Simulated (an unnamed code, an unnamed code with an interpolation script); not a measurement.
**Settings in Wannier-interpolated G0W0: Te2Mo (P6_3/mmc)**

Aim: vary the Wannier model and the GW settings for Te2Mo (P6_3/mmc) and see what the interpolated bands lose.

Method: maximally localised Wannier functions, LDA, plane waves, PAW; PAW set soft_1, in the unnamed code.

## (1) Set-up

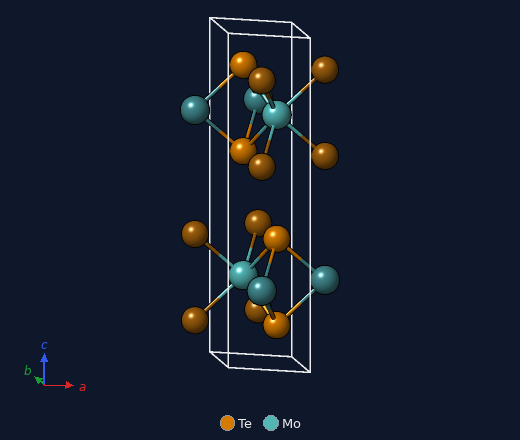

Start, viewed slightly off an axis; tellurium orange, molybdenum teal. Some periodic images of atoms are drawn too.

The cell and positions come from the Crystallography Open Database and are kept as given unless a step says otherwise. Spin-orbit coupling is left out unless a step names it.

## (2) Wannier model on 12×12×4

Localised functions give a small Hamiltonian that interpolates between mesh points at no cost.

Input file input.yaml:

```yaml
crystal:
  lattice:
    - [3.5182, 0.0, 0.0]
    - [-1.7591, 3.0468505756, 0.0]
    - [0.0, 0.0, 13.9736]
  atoms:
    - { symbol: Te, position: [0.3333333333, 0.6666666667, 0.621] }
    - { symbol: Te, position: [0.6666666667, 0.3333333333, 0.121] }
    - { symbol: Te, position: [0.3333333333, 0.6666666667, 0.879] }
    - { symbol: Te, position: [0.6666666667, 0.3333333333, 0.379] }
    - { symbol: Mo, position: [0.3333333333, 0.6666666667, 0.25] }
    - { symbol: Mo, position: [0.6666666667, 0.3333333333, 0.75] }
kpoints:
  mp_grid: { grid: [6, 6, 2] }
hamiltonian:
  xc: lda
  pseudopotentials: { kind: paw, paw: { folder: soft_1 }, xc_functional: pbe }
scf:
  occupations: { method: fixed }
  n_extra_bands: 79
output:
  wannier:
    kmesh: [12, 12, 4]
    projections: [{ species: Mo, l: d, shell: 4 }, { species: Te, l: p, shell: 5 }]
    minimise: true
    write_hr: true
    seedname: w
    conv_tol: 1.0e-06
    max_iter: 20000
    stability_check: false
    disentanglement:
      window: [6.11, 18.03]
      frozen_window: [6.11, 15.03]
      conv_tol: 1.0e-08
```

The run is started by

```bash
$ dft run input.yaml --threads 3 --pin off --max-ram 92160MiB --backend cuda --events-out ev --progress --plain --runs-dir out --devices 1 --max-vram 13GiB
```

Numbers of over 12 decimals in the logs are rounded to 6 here.

The program printed:

```text
scf.n_extra_bands = 79 over 46 filled bands (N_el = 92.0): the run solves 125 bands
GPUs: using 1 of 1 available (devices: 1).
Engine: dft, x86_64-unknown-linux-gnu
Pseudopotentials: kind: paw
Pseudopotential: Te, paw, valence charge 16, recommended cutoff 420 eV (normal), soft_1/Te.paw
Pseudopotential: Mo, paw, valence charge 14, recommended cutoff 420 eV (normal), soft_1/Mo.paw
Functional definition: SPW92
  exchange = slater_x
  correlation = pw_c
device memory: the entry about to start is reckoned to put 4.5 GiB on a device that reports 56.3 GiB free (of which the cap on the GPU budget leaves the run 13.0 GiB)
GPU FFT provider: cuFFT
GPU libraries: cuBLAS 13.8.2, cuFFT 12.4.0, cuSOLVER 12.3.4
Crystal: 6 atoms, lattice volume = 149.789 Å³
Basis set: ecut = 420 eV, 2909 PW (Γ)
Bands: 125, of which v1, the nominal top of the filled ones, is band 46 counted from 1 (45 counted from 0)
Symmetry: 24 space group operations
Space group: P63/mmc (ITA 194), of the structure as read, at distance tolerance 5.3e-5 Å
k-points: 14 of 72
Non-local potential: Te, projectors of the file, l = 0: 2, l = 1: 2, l = 2: 2, l = 3: 1
Non-local potential: Mo, projectors of the file, l = 0: 3, l = 1: 2, l = 2: 2, l = 3: 1
PAW form: soft (Blöchl's): semilocal exchange-correlation on the pseudo side does not see the compensation charge
PAW frozen core: Te, regenerated for the run's functional, and the local potential with it (the file was generated under x = pbe(κ = 0.804, μ = 0.219515), c = pbe(β = 0.066725))
PAW frozen core: Mo, regenerated for the run's functional, and the local potential with it (the file was generated under x = pbe(κ = 0.804, μ = 0.219515), c = pbe(β = 0.066725))
PAW one-centre angular grid: Te, 590 points (default); XC on 64 Gauss nodes
PAW one-centre angular grid: Mo, 590 points (default); XC on 64 Gauss nodes
Initial density: superposition of atomic densities (chi_scale 0.1, normalization cell, long waves kept (reshape's long-wave potential 0.01 eV rms))
Initial wavefunctions: pseudopotential atomic-orbital guess
GPU buffer pool allocated for 55296 grid points (all kernels)
GPU transforms: local potential and band sums: pruned to the plane-wave sphere, on 24×24×96
Functional: x = slater, c = lda
SCF iter   1: F=—  HF=-36998.306678 eV  |F-HF|=—  |Δ(HF+E_count)|=         —  Δρ=5.70e-2  dr2=7.10e0  ethr=3.10e-3  ⟨swp⟩=4.9  Hψ=6151  notcnv=0  defer=1047
preconditioner: auto → Resta (q_TF=auto, 2.515 Å⁻¹)  ε∞=1.7  [insulator: Δε(μ)=0.750 eV  Ē_g=21.676 eV  n_scr=52 (ndim 8)  ℏωp=18.2 eV  f_vac=0.007  ε∞_Penn≈1.7]
SCF iter   2: F=—  HF=-36998.046364 eV  |F-HF|=—  |Δ(HF+E_count)|=   2.60e-1  Δρ=4.92e-2  dr2=1.32e1  ethr=3.10e-3  ⟨swp⟩=3.0  Hψ=2615  notcnv=0  defer=1049
[...]
E_local      = -8878.222132  (includes V_loc(G=0)·N_el)
  E_nonlocal   = 597.427724
  E_hartree    = 4173.306994
  E_xc         = -839.282368
  E_vxc        = -850.199471  (∫ρ·V_xc dr)
  E_paw        = -24278.599788  (= ΣΔE_a)
  E_vpaw       = -1925.474010  (= ΣTr[D̂ρ^β])
  E_aug_tail   = 0.000391  (compensation charges beyond the density's cutoff)
  E_ewald      = -9316.621616
  E_core_change = 3.660200  (= ΣΔE_core)
  E_smearing   = -0.000000  (= −TS)
  E_closure    = 0.000000  (closes the sum)
  Σ components = -36996.561094   (vs F -36996.561094, Δ=0.00e0)
--- Band table (eV; the first three rows and the last of 14) ---
  k-point 0: bands = [... 42 lower, 11.1285, 11.1285, 11.8308, 12.1440, 15.0257, 15.0257, 15.1576, 15.1576, ... 75 higher]
  k-point 1: bands = [... 42 lower, 11.1109, 11.1109, 12.0657, 12.0657, 15.0630, 15.0630, 15.0630, 15.0630, ... 75 higher]
  k-point 2: bands = [... 42 lower, 10.9206, 11.1534, 11.6979, 11.8720, 13.9096, 14.1834, 14.2234, 14.4606, ... 75 higher]
  k-point 13: bands = [... 42 lower, 10.1563, 10.1563, 11.9200, 11.9200, 13.1035, 13.1035, 13.7601, 13.7601, ... 75 higher]
Wannier search: line search 1 of at most 20000: gauge-dependent spread (as the search counts it) 4.2026767 Å², largest recent change 2.2e-1 Å² against conv_tol 1.0e-6 Å², 0 stops escaped
Wannier search: line search 100 of at most 20000: gauge-dependent spread (as the search counts it) 3.5775431 Å², largest recent change 3.2e-6 Å² against conv_tol 1.0e-6 Å², 0 stops escaped
Wannier search: line search 200 of at most 20000: gauge-dependent spread (as the search counts it) 3.5772314 Å², largest recent change 3.5e-6 Å² against conv_tol 1.0e-6 Å², 0 stops escaped
Wannier search: line search 300 of at most 20000: gauge-dependent spread (as the search counts it) 3.5769368 Å², largest recent change 2.9e-6 Å² against conv_tol 1.0e-6 Å², 0 stops escaped
Wannier search: line search 400 of at most 20000: gauge-dependent spread (as the search counts it) 3.5766570 Å², largest recent change 2.7e-6 Å² against conv_tol 1.0e-6 Å², 0 stops escaped
Wannier search: line search 500 of at most 20000: gauge-dependent spread (as the search counts it) 3.5763904 Å², largest recent change 2.9e-6 Å² against conv_tol 1.0e-6 Å², 0 stops escaped
Wannier search: line search 600 of at most 20000: gauge-dependent spread (as the search counts it) 3.5761387 Å², largest recent change 2.5e-6 Å² against conv_tol 1.0e-6 Å², 0 stops escaped
Wannier search: line search 700 of at most 20000: gauge-dependent spread (as the search counts it) 3.5759003 Å², largest recent change 2.4e-6 Å² against conv_tol 1.0e-6 Å², 0 stops escaped
[...]
Wannier search: line search 1700 of at most 20000: gauge-dependent spread (as the search counts it) 3.5741563 Å², largest recent change 1.3e-6 Å² against conv_tol 1.0e-6 Å², 0 stops escaped
Wannier search: line search 1800 of at most 20000: gauge-dependent spread (as the search counts it) 3.5740367 Å², largest recent change 1.2e-6 Å² against conv_tol 1.0e-6 Å², 0 stops escaped
Wannier search: line search 1900 of at most 20000: gauge-dependent spread (as the search counts it) 3.5739248 Å², largest recent change 1.1e-6 Å² against conv_tol 1.0e-6 Å², 0 stops escaped
Wannier search: line search 2000 of at most 20000: gauge-dependent spread (as the search counts it) 3.5738201 Å², largest recent change 1.1e-6 Å² against conv_tol 1.0e-6 Å², 0 stops escaped
[key lines of the parts left out:]
SCF converged after 8 iterations
Free energy (F): -36996.561094 eV
Fermi energy:    12.144003 eV
```

It took 75 s on 1 × NVIDIA H100 80GB HBM3 (shared by 6 runs) with 3 threads of AMD EPYC 7R13 (Zen 3), shared host; peak memory 2.2 GiB.

This step gave:

```yaml
gauge_invariant_spread: 52.38 Å²
diagonal_spread: 0.08915 Å²
off_diagonal_spread: 3.485 Å²
total_spread: 55.95 Å²
least_projectability: 0.5745
localisation_steps: 2090
disentanglement_steps: 33
r_m_s_interpolation_error: 0.001125 eV
r_m_s_error_near_the_gap: 0.001354 eV
```

Near the gap the model misses directly solved bands by 1.4 meV r.m.s. and by 16 meV at most in the window tested. This tests the starting bands, not the corrections carried with them.

## (3) Wannier model on 6×6×2

Edit input.yaml of step 2 so:

```diff
@@ -22,3 +22,3 @@
   wannier:
-    kmesh: [12, 12, 4]
+    kmesh: [6, 6, 2]
     projections: [{ species: Mo, l: d, shell: 4 }, { species: Te, l: p, shell: 5 }]
```

The program printed:

```text
[...]
GPUs: using 1 of 1 available (devices: 1).
[...]
GPU FFT provider: cuFFT
GPU libraries: cuBLAS 13.8.2, cuFFT 12.4.0, cuSOLVER 12.3.4
Crystal: 6 atoms, lattice volume = 149.789 Å³
Basis set: ecut = 420 eV, 2909 PW (Γ)
Bands: 125, of which v1, the nominal top of the filled ones, is band 46 counted from 1 (45 counted from 0)
Symmetry: 24 space group operations
[...]
k-points: 14 of 72
[...]
GPU buffer pool allocated for 55296 grid points (all kernels)
[...]
SCF iter   1: F=—  HF=-36998.306678 eV  |F-HF|=—  |Δ(HF+E_count)|=         —  Δρ=5.70e-2  dr2=7.10e0  ethr=3.10e-3  ⟨swp⟩=4.9  Hψ=6151  notcnv=0  defer=1047
[...]
SCF iter   8: F=-36996.561094 eV  HF=-36996.561094 eV  |F-HF|=3.47e-9  |Δ(HF+E_count)|=   2.53e-7  Δρ=5.09e-6  dr2=3.66e-8  ethr=1.09e-10  ⟨swp⟩=18.7  Hψ=19063  notcnv=0
SCF 1 converged in 8 iterations: F = -36996.561094 eV  dr2 = 3.66e-8
[...]
NSCF: frozen V_eff on 14 k-points
[...]
SCF converged after 8 iterations
Free energy (F): -36996.561094 eV
[...]
Internal energy: -36996.561094 eV  (E = F + TS)
E sigma→0 (E₀):  -36996.561094 eV
Fermi energy:    12.144003 eV
[...]
--- Band table (eV; the first three rows and the last of 14) ---
  k-point 0: bands = [... 42 lower, 11.1285, 11.1285, 11.8308, 12.1440, 15.0257, 15.0257, 15.1576, 15.1576, ... 75 higher]
  k-point 1: bands = [... 42 lower, 11.1109, 11.1109, 12.0657, 12.0657, 15.0630, 15.0630, 15.0630, 15.0630, ... 75 higher]
  k-point 2: bands = [... 42 lower, 10.9206, 11.1534, 11.6979, 11.8720, 13.9096, 14.1834, 14.2234, 14.4606, ... 75 higher]
  k-point 13: bands = [... 42 lower, 10.1563, 10.1563, 11.9200, 11.9200, 13.1035, 13.1035, 13.7601, 13.7601, ... 75 higher]
[...]
WARN: <dir> 32 periodic images of 32 elements of H(R) lie 4.88e-4 to 1.95e-3 Å beyond their element's nearest image, near the 9.77e-4 Å window within which an element is shared among its images; whether they share it moves the interpolated H(k) by 2.1e-3 eV (Frobenius norm, root mean square over the Brillouin zone); at the model's own mesh points H(k) does not change
```

It took 16 s on 1 × NVIDIA H100 80GB HBM3 (shared by 6 runs) with 3 threads; peak memory 1.1 GiB.

Numbers from this step:

- gauge-invariant spread: 47.53 Å²
- diagonal spread: 0.07773 Å²
- off-diagonal spread: 3.533 Å²
- total spread: 51.14 Å²
- least projectability: 0.5745
- localisation steps: 1639
- disentanglement steps: 12
- r.m.s. interpolation error: 0.01133 eV
- r.m.s. error near the gap: 0.01298 eV

Near the gap the model misses directly solved bands by 13.0 meV r.m.s. and by 137 meV at most in the window tested. This tests the starting bands, not the corrections carried with them.

Frozen up to 2.88 eV; above it the model need not follow the bands. The electronic bands at the labelled points (eV, zero at the valence-band top; v1 is the highest filled band, c1 the lowest empty one):

```
    point     v4     v3     v2     v1    c1    c2    c3    c4
        Γ  -1.02  -1.02  -0.31   0.00  2.88  2.88  3.01  3.01
        M  -1.00  -0.94  -0.60  -0.31  1.26  1.31  1.44  1.77
        K  -1.82  -1.82  -0.32  -0.08  0.95  0.95  1.15  2.17
        Γ  -1.02  -1.02  -0.31   0.00  2.88  2.88  3.01  3.01
        A  -1.03  -1.03  -0.08  -0.08  2.92  2.92  2.92  2.92
        L  -0.95  -0.95  -0.46  -0.46  1.28  1.28  1.62  1.62
        H  -1.99  -1.99  -0.22  -0.22  0.96  0.96  1.62  1.62
        A  -1.03  -1.03  -0.08  -0.08  2.92  2.92  2.92  2.92
jump to L  -0.95  -0.95  -0.46  -0.46  1.28  1.28  1.62  1.62
        M  -1.00  -0.94  -0.60  -0.31  1.26  1.31  1.44  1.77
jump to H  -1.99  -1.99  -0.22  -0.22  0.96  0.96  1.62  1.62
        K  -1.82  -1.82  -0.32  -0.08  0.95  0.95  1.15  2.17
```

The same for Kohn-Sham, solved directly:

```
point     v4     v3     v2     v1    c1    c2    c3    c4
    Γ  -1.02  -1.02  -0.31   0.00  2.88  2.88  3.01  3.01
    M  -1.00  -0.94  -0.60  -0.31  1.26  1.31  1.44  1.77
    K  -1.82  -1.82  -0.32  -0.08  0.95  0.95  1.15  2.17
    Γ  -1.02  -1.02  -0.31   0.00  2.88  2.88  3.01  3.01
    A  -1.03  -1.03  -0.08  -0.08  2.92  2.92  2.92  2.92
    L  -0.95  -0.95  -0.46  -0.46  1.28  1.28  1.62  1.62
    H  -1.99  -1.99  -0.22  -0.22  0.96  0.96  1.62  1.62
    A  -1.03  -1.03  -0.08  -0.08  2.92  2.92  2.92  2.92
    L  -0.95  -0.95  -0.46  -0.46  1.28  1.28  1.62  1.62
    M  -1.00  -0.94  -0.60  -0.31  1.26  1.31  1.44  1.77
    H  -1.99  -1.99  -0.22  -0.22  0.96  0.96  1.62  1.62
    K  -1.82  -1.82  -0.32  -0.08  0.95  0.95  1.15  2.17
```

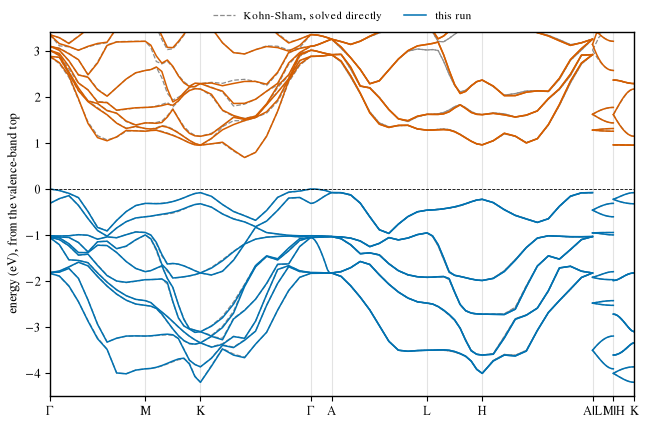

Electronic bands along the path; lines of filled and empty bands in two colours; dashed: Kohn-Sham, solved directly.

## (4) A faulty Wannier input

Edit input.yaml of step 3 so:

```diff
@@ -30,5 +30,2 @@
     stability_check: false
-    disentanglement:
-      window: [6.11, 18.03]
-      frozen_window: [6.11, 15.03]
-      conv_tol: 1.0e-08
+    disentanglement: { window: [6.11, 18.03] }
```

The program printed:

```text
[...]
GPUs: using 1 of 1 available (devices: 1).
[...]
GPU FFT provider: cuFFT
GPU libraries: cuBLAS 13.8.2, cuFFT 12.4.0, cuSOLVER 12.3.4
Crystal: 6 atoms, lattice volume = 149.789 Å³
Basis set: ecut = 420 eV, 2909 PW (Γ)
Bands: 125, of which v1, the nominal top of the filled ones, is band 46 counted from 1 (45 counted from 0)
Symmetry: 24 space group operations
[...]
k-points: 14 of 72
[...]
GPU buffer pool allocated for 55296 grid points (all kernels)
[...]
SCF iter   1: F=—  HF=-36998.306678 eV  |F-HF|=—  |Δ(HF+E_count)|=         —  Δρ=5.70e-2  dr2=7.10e0  ethr=3.10e-3  ⟨swp⟩=4.9  Hψ=6151  notcnv=0  defer=1047
[...]
SCF iter   8: F=-36996.561094 eV  HF=-36996.561094 eV  |F-HF|=3.47e-9  |Δ(HF+E_count)|=   2.53e-7  Δρ=5.09e-6  dr2=3.66e-8  ethr=1.09e-10  ⟨swp⟩=18.7  Hψ=19063  notcnv=0
SCF 1 converged in 8 iterations: F = -36996.561094 eV  dr2 = 3.66e-8
[...]
SCF converged after 8 iterations
Free energy (F): -36996.561094 eV
[...]
Internal energy: -36996.561094 eV  (E = F + TS)
E sigma→0 (E₀):  -36996.561094 eV
Fermi energy:    12.144003 eV
[...]
--- Band table (eV; the first three rows and the last of 14) ---
  k-point 0: bands = [... 42 lower, 11.1285, 11.1285, 11.8308, 12.1440, 15.0257, 15.0257, 15.1576, 15.1576, ... 75 higher]
  k-point 1: bands = [... 42 lower, 11.1109, 11.1109, 12.0657, 12.0657, 15.0630, 15.0630, 15.0630, 15.0630, ... 75 higher]
  k-point 2: bands = [... 42 lower, 10.9206, 11.1534, 11.6979, 11.8720, 13.9096, 14.1834, 14.2234, 14.4606, ... 75 higher]
  k-point 13: bands = [... 42 lower, 10.1563, 10.1563, 11.9200, 11.9200, 13.1035, 13.1035, 13.7601, 13.7601, ... 75 higher]
[...]
```

Wall time 27 s (1 × NVIDIA H100 80GB HBM3 (shared by 6 runs) with 3 threads); peak memory 1.1 GiB.

This step gave:

- gauge-invariant spread: 46.32 Å²
- diagonal spread: 0.05217 Å²
- off-diagonal spread: 2.987 Å²
- total spread: 49.36 Å²
- least projectability: 0.5745
- localisation steps: 297
- disentanglement steps: 68
- r.m.s. interpolation error: 0.03610 eV
- r.m.s. error near the gap: 0.03292 eV

No frozen window. Electronic bands along the path, in eV, zero at the valence-band top; v1 is the highest filled band, c1 the lowest empty one:

```
    point     v4     v3     v2     v1    c1    c2    c3    c4
        Γ  -1.02  -1.02  -0.31   0.00  2.88  2.88  3.01  3.01
        M  -0.94  -0.88  -0.60  -0.31  1.26  1.31  1.51  1.77
        K  -1.82  -1.82  -0.24  -0.07  0.98  0.98  1.15  2.17
        Γ  -1.02  -1.02  -0.31   0.00  2.88  2.88  3.01  3.01
        A  -1.03  -1.03  -0.08  -0.08  2.92  2.92  2.92  2.92
        L  -0.92  -0.92  -0.46  -0.46  1.28  1.28  1.65  1.65
        H  -1.97  -1.97  -0.18  -0.18  1.00  1.00  1.68  1.68
        A  -1.03  -1.03  -0.08  -0.08  2.92  2.92  2.92  2.92
jump to L  -0.92  -0.92  -0.46  -0.46  1.28  1.28  1.65  1.65
        M  -0.94  -0.88  -0.60  -0.31  1.26  1.31  1.51  1.77
jump to H  -1.97  -1.97  -0.18  -0.18  1.00  1.00  1.68  1.68
        K  -1.82  -1.82  -0.24  -0.07  0.98  0.98  1.15  2.17
```

The same for Kohn-Sham, solved directly:

(Unchanged from step 3.)

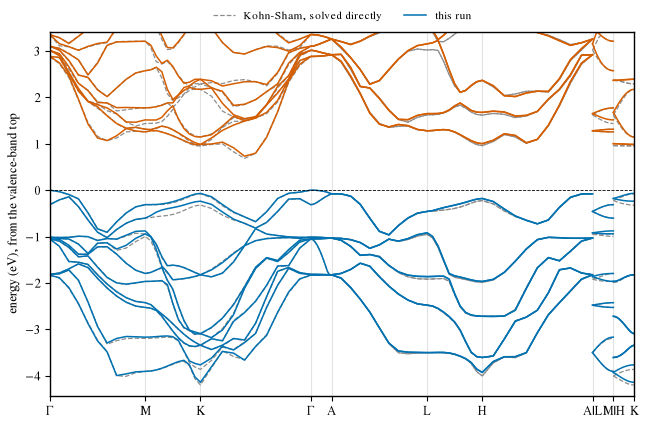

Electronic bands along the path; lines of filled and empty bands in two colours; dashed: Kohn-Sham, solved directly.

The fault put into this input: nothing frozen.

## (5) G0W0: 6×6×2 mesh, 624 empty bands, screening to 150 eV, PAW set soft_1 files

Now the one-shot GW correction: screening in the RPA, then the self-energy of the levels asked for.

This step: G0W0 on LDA, plane waves, PAW; PAW set soft_1.

input.yaml, the sections that differ from step 4:

```yaml
scf:
  occupations: { method: fixed }
gw:
  n_empty_bands: 624
  ecut_chi: 150.0
  qp_bands: [v14, c6]
  screening: { model: contour_deformation }
# crystal, kpoints, hamiltonian: as in step 4
# output: removed
```

The program printed:

```text
GPUs: using 1 of 1 available (devices: 1).
[...]
GPU FFT provider: cuFFT
GPU libraries: cuBLAS 13.8.2, cuFFT 12.4.0, cuSOLVER 12.3.4
Crystal: 6 atoms, lattice volume = 149.789 Å³
Basis set: ecut = 420 eV, 2909 PW (Γ)
Bands: 56, of which v1, the nominal top of the filled ones, is band 46 counted from 1 (45 counted from 0)
Symmetry: 24 space group operations
[...]
k-points: 14 of 72
[...]
0    40     11.0896   -18.0538     0.8808   -17.3117  0.7005    11.2275    11.2283  root
[...]
13    49     13.7601   -12.8901    -4.1100   -17.4040  0.7374    14.1680    14.1639  root
    13    50     13.7601   -12.8901    -4.1100   -17.4040  0.7374    14.1680    14.1639  root
    13    51     14.5111   -14.5902    -4.9860   -19.9252  0.6629    14.8680    14.8602  root
    13    52     14.5111   -14.5902    -4.9860   -19.9252  0.6629    14.8680    14.8602  root
[key lines of the parts left out:]
SCF converged after 9 iterations
Free energy (F): -36996.561094 eV
Fermi energy:    12.144025 eV
```

The job ended after 96 s (1 × NVIDIA H100 80GB HBM3 (shared by 6 runs) with 3 threads; peak memory 2.1 GiB).

The G0W0 gap on the mesh is 1.000 eV.

## (6) G0W0: 3×3×1 mesh, 624 empty bands, screening to 150 eV, PAW set soft_1 files

Edit input.yaml of step 5 so:

```diff
@@ -13,3 +13,3 @@
 kpoints:
-  mp_grid: { grid: [6, 6, 2] }
+  mp_grid: { grid: [3, 3, 1] }
 hamiltonian:
```

The program printed:

```text
GPUs: using 1 of 1 available (devices: 1).
[...]
GPU FFT provider: cuFFT
GPU libraries: cuBLAS 13.8.2, cuFFT 12.4.0, cuSOLVER 12.3.4
Crystal: 6 atoms, lattice volume = 149.789 Å³
Basis set: ecut = 420 eV, 2909 PW (Γ)
Bands: 56, of which v1, the nominal top of the filled ones, is band 46 counted from 1 (45 counted from 0)
Symmetry: 24 space group operations
[...]
k-points: 3 of 9
[...]
0    40     11.1381   -17.8889     0.7640   -17.2559  0.6910    11.2684    11.2690  root
[...]
2    49     13.3359   -12.0844    -4.0211   -16.4678  0.7321    13.7030    13.6981  root
     2    50     14.3786   -13.5602    -4.6344   -18.6301  0.7081    14.8246    14.8141  root
     2    51     14.5663   -14.2782    -4.8147   -19.4521  0.6645    14.9327    14.9255  root
     2    52     14.5663   -14.2782    -4.8147   -19.4521  0.6645    14.9327    14.9255  root
[key lines of the parts left out:]
SCF converged after 9 iterations
Free energy (F): -36996.702087 eV
Fermi energy:    12.209667 eV
```

Wall time 15 s (1 × NVIDIA H100 80GB HBM3 (shared by 6 runs) with 3 threads); peak memory 1.4 GiB; 9.9 s of CPU time.

The G0W0 gap on the mesh is 1.275 eV.

[end of part 1 of 2]

[Paths, hosts, dates, memory and timing lines, banners, echoed tables and standing remarks are left out of the program output.]

[Logs are printed without paths, hosts, clocks, repeated set-up lines and the standing remarks that a program may print on its own settings, such as how far it seeks lower states.]

[Runs of the session that timed out or met a known fault of the program may be left out.]

[Hosts, paths, dates, database ids (printed as entryN), source tags and the programs' standing remarks are cut or masked in the printed files.]
